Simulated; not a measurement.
# Phonons of Os under compression and expansion

Os (space group Fm3̄m, No. 225), a = 3.821 Å. Phonons computed with PBEsol in the unnamed code at this volume V and at 0.97 and 1.03 V.

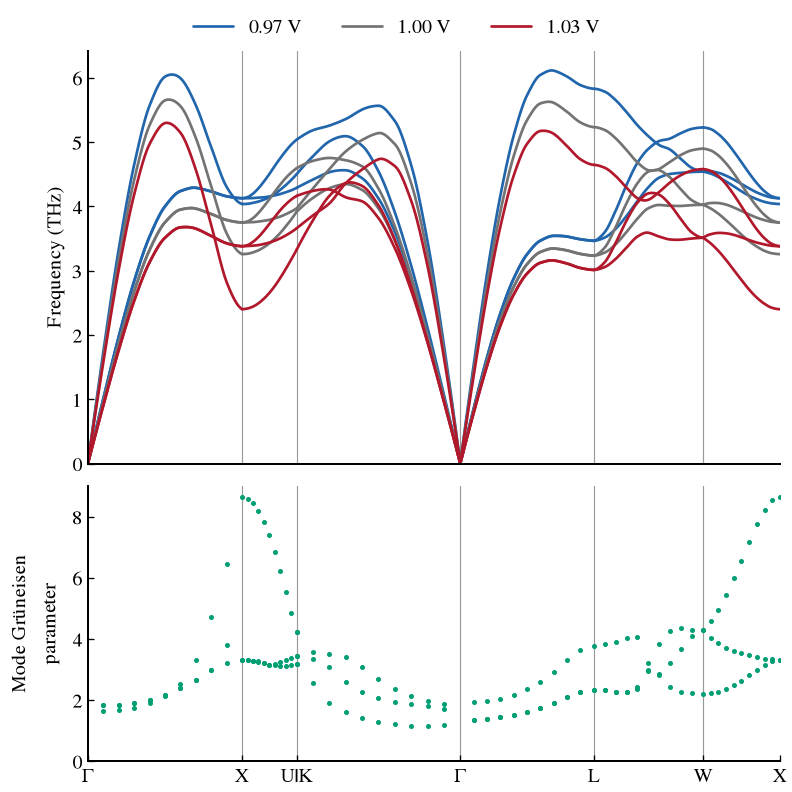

From 97 to 103 % of the volume the highest frequency goes from 6.11 THz to 5.30 THz. Every branch softens as the crystal expands. The lower panel gives the mode Grüneisen parameters, −d ln ω / d ln V, one dot for each branch and wavevector. Their median on this path is 2.98.

Os normally takes another structure (P6₃/mmc).

The underlying crystal structure is not the ambient form of Os, or its cell was measured under non-ambient conditions.

Wall times in the study that this comes from, which may hold more runs than are used here (unnamed code, PBEsol, Os, 1 atom, cutoff 420 eV), all on 4 threads of Intel Xeon at 2.80GHz (Skylake/Cascade Lake), shared host:

| run | k-mesh | q-mesh | runs | wall time |
| --- | --- | --- | --- | --- |
| SCF | 8×8×8 | – | 1 | 3.9 s |
| cell relaxation | 8×8×8 | – | 1 | 1 s |
| cell relaxation | 18×18×18 | – | 1 | 2.2 s |
| cell relaxation | 20×20×20 | – | 1 | 2.8 s |
| DFPT phonons | 20×20×20 | 4×4×4 | 3 | 1.7 to 2 min each |
| SCF | 20×20×20 | – | 2 | 0.78 to 0.81 s each |
